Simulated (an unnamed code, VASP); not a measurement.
**CsCl: VASP beside the unnamed code**

One calculation is typed for both programs; each brings its own data sets and cutoff. How far apart do they land? The cell comes out of the VASP series on this material, whose earlier steps may have relaxed, scaled or displaced it; both programs get it as it stands.

Calculated with the unnamed code; plane waves, with VASP 6.6.1 beside it; relaxation of cell and atoms at LDA and relaxation of cell and atoms at r2SCAN with rVV10.

### 1. The structure

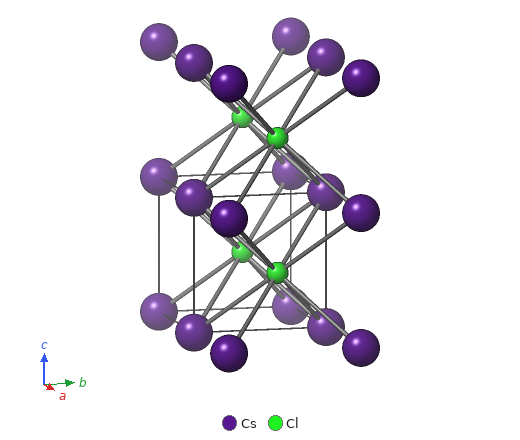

Start, viewed slightly off an axis; caesium purple, chlorine green. 2×1×2 cells are drawn. Some periodic images of atoms are drawn too.

Structure file:

```cif
data_structure
_symmetry_space_group_name_H-M 'Pm-3m'
_symmetry_Int_Tables_number 221
_cell_length_a 3.9739
_cell_length_b 3.9739
_cell_length_c 3.9739
_cell_angle_alpha 90.000
_cell_angle_beta 90.000
_cell_angle_gamma 90.000
_cell_volume 62.76
loop_
_atom_site_label
_atom_site_type_symbol
_atom_site_symmetry_multiplicity
_atom_site_Wyckoff_symbol
_atom_site_fract_x
_atom_site_fract_y
_atom_site_fract_z
_atom_site_occupancy
Cs1 Cs 1 a 0.00000 0.00000 0.00000 1
Cl1 Cl 1 b 0.50000 0.50000 0.50000 1
```

### 2. VASP: relaxation of cell and atoms, LDA

The relaxed volume is the usual yardstick between codes: its relative difference is about their pressure difference at one cell divided by the bulk modulus.

Lines of VASP's logs that name or quote its potential files are left out.

INCAR reads:

```
SYSTEM = CsCl
PREC = Accurate
ENCUT = 450
EDIFF = 1E-06
NELM = 100
ISMEAR = 0
SIGMA = 0.03
LREAL = .FALSE.
ALGO = Normal
GGA = CA
NBANDS = 14
LORBIT = 11
LWAVE = .FALSE.
LCHARG = .FALSE.
KPAR = 4
IBRION = 2
NSW = 50
ISIF = 3
EDIFFG = -0.006
```

POSCAR reads:

```
CsCl
1.0
    3.9739115954      0.0000000000      0.0000000000
    0.0000000000      3.9739115954      0.0000000000
    0.0000000000      0.0000000000      3.9739115954
Cs Cl
1 1
Direct
    0.0000000000      0.0000000000      0.0000000000
    0.5000000000      0.5000000000      0.5000000000
```

KPOINTS reads:

```
Automatic mesh
0
Gamma
6 6 6
0 0 0
```

PAW data sets: Cs_sv and Cl (LDA family, release 64).

Launch:

```
> mpirun -np 4 vasp_std
```

Numbers of over 12 decimals in the logs are rounded to 6 here.

The log of the run:

```text
[banner, memory and clock lines left out]
running    4 mpi-ranks, on    1 nodes
 distrk:  each k-point on    1 cores,    4 groups
 distr:  one band on    1 cores,    1 groups

 POSCAR found type information on POSCAR CsCl
 POSCAR found :  2 types and       2 ions
 LDA part: xc-table for (Slater(with rela. corr.)+CA(PZ))
 , standard interpolation
 POSCAR, INCAR and KPOINTS ok, starting setup
 FFT: planning ... GRIDC
 FFT: planning ... GRID_SOFT
 FFT: planning ... GRID
 WAVECAR not read
 entering main loop
       N       E                     dE             d eps       ncg     rms          rms(c)
DAV:   1     0.848534014071E+02    0.84853E+02   -0.66302E+03   560   0.916E+02
DAV:   2    -0.187301385478E+01   -0.86726E+02   -0.80136E+02   816   0.159E+02
DAV:   3    -0.762558829124E+01   -0.57526E+01   -0.57221E+01   782   0.459E+01
DAV:   4    -0.767306644191E+01   -0.47478E-01   -0.47472E-01   626   0.514E+00
DAV:   5    -0.767362108552E+01   -0.55464E-03   -0.55464E-03   728   0.561E-01    0.232E+00
DAV:   6    -0.735800720045E+01    0.31561E+00   -0.36483E-01   662   0.391E+00    0.165E+00
DAV:   7    -0.731564706453E+01    0.42360E-01   -0.10808E-01   686   0.194E+00    0.944E-01
DAV:   8    -0.730985539155E+01    0.57917E-02   -0.12079E-02   680   0.676E-01    0.117E-01
DAV:   9    -0.730936230931E+01    0.49308E-03   -0.86303E-04   706   0.200E-01    0.873E-02
DAV:  10    -0.730937005109E+01   -0.77418E-05   -0.11429E-04   614   0.750E-02    0.146E-02
DAV:  11    -0.730937186883E+01   -0.18177E-05   -0.94029E-06   650   0.208E-02    0.665E-03
DAV:  12    -0.730937112668E+01    0.74215E-06   -0.30206E-06   644   0.113E-02
   1 F= -.73093711E+01 E0= -.73093711E+01  d E =-.730937E+01
 curvature:   0.00 expect dE= 0.000E+00 dE for cont linesearch  0.000E+00
 trial: gam= 0.00000 g(F)=  0.000E+00 g(S)=  0.418E-06 ort = 0.000E+00 (trialstep = 0.100E+01)
 search vector abs. value=  0.419E-06
 reached required accuracy - stopping structural energy minimisation
```

OUTCAR, selected parts (step 2):

```text
ion  position               nearest neighbor table
   1  0.000  0.000  0.000-
   2  0.500  0.500  0.500-

  LATTYP: Found a simple cubic cell.
 ALAT       =     3.9739115954

 Subroutine GETGRP returns: Found 48 space group operations
 (whereof 48 operations were pure point group operations)

The static configuration has the point symmetry O_h .

 Found     20 irreducible k-points:

   k-points           NKPTS =     20   k-points in BZ     NKDIM =     20   number of bands    NBANDS=     14

   dimension x,y,z NGX =    28 NGY =   28 NGZ =   28
   dimension x,y,z NGXF=    56 NGYF=   56 NGZF=   56

   ENCUT  =  450.0 eV  33.07 Ry    5.75 a.u.   6.87  6.87  6.87*2*pi/ulx,y,z

   NELECT =      16.0000    total number of electrons

 k-points in reciprocal lattice and weights: Automatic mesh
   0.00000000  0.00000000  0.00000000       0.005
   0.16666667  0.00000000  0.00000000       0.028
   0.33333333  0.00000000  0.00000000       0.028
   0.50000000  0.00000000  0.00000000       0.014
   0.16666667  0.16666667  0.00000000       0.056
   0.33333333  0.16666667  0.00000000       0.111
   0.50000000  0.16666667  0.00000000       0.056
   0.33333333  0.33333333  0.00000000       0.056
   0.50000000  0.33333333  0.00000000       0.056
[...]
0.50000000  0.50000000  0.33333333       0.028
   0.50000000  0.50000000  0.50000000       0.005

 average (electrostatic) potential at core
       1 -47.3374       2 -96.4493

 E-fermi :   0.3778

 k-point     1 :       0.0000    0.0000    0.0000
  band No.  band energies     occupation
    ...
      4      -5.4592      2.00000
      5      -5.4592      2.00000
      6       0.1891      2.00000
      7       0.1891      2.00000
      8       0.1891      2.00000
      9       5.1601      0.00000
     10       5.1601      0.00000
     11       5.5855      0.00000
     12      10.4888      0.00000
     13      10.4888      0.00000
    ...

 k-point     2 :       0.1667    0.0000    0.0000
  band No.  band energies     occupation
    ...
      4      -5.4051      2.00000
      5      -5.4051      2.00000
      6      -0.2669      2.00000
      7       0.0978      2.00000
      8       0.0978      2.00000
      9       5.3706      0.00000
     10       5.9154      0.00000
     11       6.3484      0.00000
     12      10.2496      0.00000
     13      10.2496      0.00000
    ...

 k-point     3 :       0.3333    0.0000    0.0000
  band No.  band energies     occupation
    ...
      4      -5.2910      2.00000
      5      -5.2910      2.00000
      6      -1.0020      2.00000
      7      -0.0944      2.00000
      8      -0.0944      2.00000
      9       5.9309      0.00000
     10       7.3535      0.00000
     11       8.1997      0.00000
     12      10.0151      0.00000
     13      10.0186      0.00000
    ...

  Total       -0.0024048     -0.0024048     -0.0024048      0.0000000      0.0000000     -0.0000000
  in kB       -0.0613941     -0.0613941     -0.0613941      0.0000000      0.0000000     -0.0000000
  external PRESSURE =      -0.0613941 kB  Pullay stress =       0.0000000 kB

  energy-cutoff  :      450.00
  volume of cell :       62.76
      direct lattice vectors                 reciprocal lattice vectors
     3.973911595  0.000000000  0.000000000     0.251641230  0.000000000  0.000000000
     0.000000000  3.973911595  0.000000000     0.000000000  0.251641230  0.000000000
     0.000000000  0.000000000  3.973911595     0.000000000  0.000000000  0.251641230

 POSITION                                       TOTAL-FORCE (eV/Angst)
 -----------------------------------------------------------------------------------
      0.00000      0.00000      0.00000         0.000000      0.000000      0.000000
      1.98696      1.98696      1.98696         0.000000      0.000000      0.000000
 -----------------------------------------------------------------------------------
    total drift:                                0.000000      0.000000      0.000000

  FREE ENERGIE OF THE ION-ELECTRON SYSTEM (eV)
  ---------------------------------------------------
  free  energy   TOTEN  =        -7.3093711267 eV

  energy  without entropy=       -7.3093711267  energy(sigma->0) =       -7.30937113

 reached required accuracy - stopping structural energy minimisation

 total charge
# of ion       s       p       d       tot
------------------------------------------
    1        1.835   4.682   0.046   6.562
    2        1.588   3.530   0.000   5.118
--------------------------------------------------
tot          3.422   8.212   0.046  11.680

[... 3 further parts left out ...]
```

### 3. The unnamed code: relaxation of cell and atoms, LDA

The unnamed code runs on its default PAW (the set named soft_2) files.

The same cell, functional (in two slightly different forms), mesh and smearing now go to the unnamed code, which takes its cutoff from its data sets.

input.yaml reads:

```yaml
crystal:
  lattice:
    - [3.9739115954, 0.0, 0.0]
    - [0.0, 3.9739115954, 0.0]
    - [0.0, 0.0, 3.9739115954]
  atoms:
    - { symbol: Cs, position: [0.0, 0.0, 0.0] }
    - { symbol: Cl, position: [0.5, 0.5, 0.5] }
hamiltonian:
  xc: lda
  pseudopotentials: { kind: paw }
kpoints:
  mp_grid: { grid: [6, 6, 6] }
scf:
  occupations: { method: gaussian, width: 0.03 }
relax:
  f_tol: 0.01
  max_steps: 60
  cell: { stress_tol: 0.05 }
output:
  forces: true
  stress: true
  write_density: true
  write_potential: true
  elf: true
  volumetric_format: npy
```

Launch:

```
> dft run input.yaml --threads 4 --pin off --max-ram 9216MiB --backend cpu --events-out ev --progress --plain --runs-dir out
```

The log of the run:

```text
Engine: dft, aarch64-unknown-linux-gnu
Pseudopotentials: kind: paw
Pseudopotential: Cs, paw, valence charge 9, recommended cutoff 420 eV (normal), Cs.paw
Pseudopotential: Cl, paw, valence charge 7, recommended cutoff 420 eV (normal), Cl.paw
Functional definition: SPW92
  exchange = slater_x
  correlation = pw_c
Crystal: 2 atoms, lattice volume = 62.756 Å³
Basis set: ecut = 420 eV, 1237 PW (Γ)
Bands: 12, of which v1, the nominal top of the filled ones, is band 8 counted from 1 (7 counted from 0)
Symmetry: 48 space group operations
Space group: Pm-3m (ITA 221), of the structure as read, at distance tolerance 4.0e-5 Å
k-points: 20 of 216
Non-local potential: Cs, projectors of the file, l = 0: 3, l = 1: 2, l = 2: 2, l = 3: 2
Non-local potential: Cl, projectors of the file, l = 0: 2, l = 1: 2, l = 2: 2
PAW form: soft (Blöchl's): semilocal exchange-correlation on the pseudo side does not see the compensation charge
PAW frozen core: Cs, regenerated for the run's functional, and the local potential with it (the file was generated under x = pbe(κ = 0.804, μ = 0.219515), c = pbe(β = 0.066725))
PAW frozen core: Cl, regenerated for the run's functional, and the local potential with it (the file was generated under x = pbe(κ = 0.804, μ = 0.219515), c = pbe(β = 0.066725))
PAW one-centre angular grid: Cs, 194 points (default); XC on 64 Gauss nodes
PAW one-centre angular grid: Cl, 110 points (default); XC on 64 Gauss nodes
Initial density: superposition of atomic densities (neutral atoms: chi_scale 0, normalization atom), corrected by the library's trained network
Initial wavefunctions: pseudopotential atomic-orbital guess
Functional: x = slater, c = lda
SCF iter   1: F=—  HF=-6552.986926 eV  |F-HF|=—  |Δ(HF+E_count)|=         —  Δρ=5.56e-3  dr2=2.19e-2  ethr=1.77e-3  ⟨swp⟩=6.7  Hψ=1602  notcnv=0
preconditioner: auto → none  [insulator: Δε(μ)=4.848 eV  Ē_g=12.132 eV  σ=0.030 eV  W_gap=1.00  n_scr=6 (ndim 8)  ℏωp=17.5 eV  f_vac=0.000  D(μ)=0.00/eV (n_scr^D=0)  ε∞_Penn≈3.1]
SCF iter   2: F=—  HF=-6552.980199 eV  |F-HF|=—  |Δ(HF+E_count)|=   6.73e-3  Δρ=2.55e-3  dr2=2.25e-3  ethr=1.37e-4  ⟨swp⟩=2.6  Hψ=620  notcnv=0
SCF iter   3: F=—  HF=-6552.979692 eV  |F-HF|=—  |Δ(HF+E_count)|=   5.07e-4  Δρ=1.07e-3  dr2=4.41e-4  ethr=1.40e-5  ⟨swp⟩=2.1  Hψ=347  notcnv=0
SCF iter   4: F=—  HF=-6552.979605 eV  |F-HF|=—  |Δ(HF+E_count)|=   8.64e-5  Δρ=7.20e-5  dr2=3.05e-6  ethr=2.76e-6  ⟨swp⟩=1.6  Hψ=305  notcnv=0
SCF iter   5: F=—  HF=-6552.979605 eV  |F-HF|=—  |Δ(HF+E_count)|=   4.29e-7  Δρ=2.71e-5  dr2=2.67e-7  ethr=1.90e-8  ⟨swp⟩=2.4  Hψ=402  notcnv=0
SCF iter   6: F=-6552.979605 eV  HF=-6552.979605 eV  |F-HF|=1.68e-8  |Δ(HF+E_count)|=   7.34e-8  Δρ=5.05e-6  dr2=2.28e-8  ethr=6.25e-10  ⟨swp⟩=8.1  Hψ=1430  notcnv=0
SCF 1 converged in 6 iterations: F = -6552.979605 eV  dr2 = 2.28e-8
  greatest PAW one-centre occupation: 0.928 electrons in one spin orbital (limit 2), on the Cs atom at site 0 (counted from 0), in its partial waves of l = 0
relax step   1: F+E_penalty+E_count = -6552.97960484 eV  Δ(F+E_penalty+E_count) = +0.000e0 eV  max|allowed force component| = 1.381e-30 eV/Å  Δτ_max = 0.0000 Å  P = -0.081 GPa  Ω = 62.756 Å³  (6 SCF iters, dr2 threshold 1.00e-7 eV, accepted)
[...]
relax step   2: F+E_penalty+E_count = -6552.97964998 eV  Δ(F+E_penalty+E_count) = -4.514e-5 eV  max|allowed force component| = 7.231e-31 eV/Å  Δτ_max = 0.0000 Å  P = -0.032 GPa  Ω = 62.631 Å³  energy of the carried Pulay correction = +9.871e-7 eV  (4 SCF iters, dr2 threshold 1.64e-8 eV, accepted)
[...]
relax step   3: F+E_penalty+E_count = -6552.97964875 eV  Δ(F+E_penalty+E_count) = +1.229e-6 eV  max|allowed force component| = 5.259e-31 eV/Å  Δτ_max = 0.0000 Å  P = -0.032 GPa  Ω = 62.631 Å³  stress off target by 3.21e-2 GPa  SCF on the basis re-selected at this cell (its energy is not comparable with the rows above)  (5 SCF iters)
basis re-selected at this cell: Δ(F+E_penalty+E_count) = +1.229e-6 eV, ΔP = -0.000 GPa vs the last step (what re-selecting the basis moved, of the pressure what is left beyond the Pulay correction that the steps carried, after the strain that the cell walked since its last selection, with what the two solves' SCF thresholds leave and, on support functions, any second-order correction that the steps lacked; it is no m [...]
SCF converged after 5 iterations
Free energy (F): -6552.979649 eV
Harris-Foulkes:  -6552.979649 eV  (|F-HF|=8.19e-12)
Internal energy: -6552.979649 eV  (E = F + TS)
E sigma→0 (E₀):  -6552.979649 eV
Fermi energy:    6.288791 eV
--- Per-component energies (eV) ---
  E_band       = -41.729234
  E_kinetic    = 305.395036
  E_local      = -384.188482  (includes V_loc(G=0)·N_el)
  E_nonlocal   = 62.834250
  E_hartree    = 122.836338
  E_xc         = -280.242036
  E_vxc        = -250.055269  (∫ρ·V_xc dr)
  E_paw        = -5528.171962  (= ΣΔE_a)
  E_vpaw       = -21.387505  (= ΣTr[D̂ρ^β])
  E_aug_tail   = 0.000098  (compensation charges beyond the density's cutoff)
  E_ewald      = -851.903938
  E_core_change = 0.461048  (= ΣΔE_core)
  E_smearing   = -0.000000  (= −TS)
  E_closure    = 0.000000  (closes the sum)
  Σ components = -6552.979649   (vs F -6552.979649, Δ=0.00e0)
--- Forces (eV/Å), atoms counted from 1 ---
  atom   1  Cs     0.00000000     0.00000000     0.00000000
  atom   2  Cl    -0.00000000     0.00000000     0.00000000
  max |Σ_I F_I| component: 2.10e-30 eV/Å
--- Stress (GPa, compression-positive) ---
       -0.032145       0.000000      -0.000000
        0.000000      -0.032145       0.000000
       -0.000000       0.000000      -0.032145
  P = ⅓ Tr σ = -0.0321 GPa (-0.321 kbar)
--- Band table (eV; the first three rows and the last of 20) ---
  k-point 0: bands = [... 4 lower, -1.8392, 3.7916, 3.7916, 3.7916, 8.7859, 8.7859, 9.1947, 14.1154]
  k-point 1: bands = [... 4 lower, -1.7846, 3.3362, 3.7018, 3.7018, 8.9934, 9.5292, 9.9600, 13.8405]
  k-point 2: bands = [... 4 lower, -1.6696, 2.6024, 3.5124, 3.5124, 9.5530, 10.9649, 11.8056, 13.2818]
  k-point 19: bands = [... 4 lower, -2.5478, 2.3114, 2.3114, 2.3114, 12.6457, 12.6457, 12.6457, 14.5827]
--- Relaxed structure (2 steps of the walk, 2 accepted, 1 SCFs on fresh bases) ---
  F+E_penalty+E_count = -6552.97964875 eV   max|allowed force component| = 5.259e-31 eV/Å   (the final SCF, on the basis selected at the relaxed cell)
  cell:  # Å, volume = 62.6310 Å³
    - [3.971273, 0, 0.0]
    - [0, 3.971273, 0]
    - [0.0, 0, 3.971273]
  atoms:
    - { symbol: Cs, position: [0, 0, 0] }
    - { symbol: Cl, position: [0.5, 0.5, 0.5] }
```

Wall time 2 s (4 threads of Arm Neoverse N1, shared host); peak memory 0.33 GiB.

### 4. Side by side

Known differences besides the PAW data sets themselves: the two LDA forms differ slightly; both relaxations stop at a tolerance, which leaves soft axes loose, and VASP keeps its plane-wave basis; the cutoff is 420 eV in the unnamed code and 450 eV in VASP; the unnamed code makes its cores anew for this functional, VASP keeps those of its LDA data sets; the unnamed code adds a Pulay correction to the stress that steers its cell, VASP none. Total energies have different zeros and are not compared.

The two programs side by side:

```
                                         quantity  unnamed  VASP  difference
                                      volume (Å³)   62.63  62.76     -0.20 %
edge a after relaxation, in the typed setting (Å)   3.971  3.974     -0.07 %
```

The walks stopped with -0.03 GPa left in the unnamed code and -0.01 GPa in VASP; each walk ends within a tolerance, so the volume difference is uncertain by about these residues over the bulk modulus, most in soft cells.

[end of part 1 of 2]

[Lines on the potential files, build, host, timing and source positions are cut from VASP's logs without a mark.]

[Logs are printed without paths, hosts, clocks, repeated set-up lines and the standing remarks that a program may print on its own settings, such as how far it seeks lower states.]

[Hosts, paths, dates, database ids (printed as entryN), source tags and the programs' standing remarks are cut or masked in the printed files.]
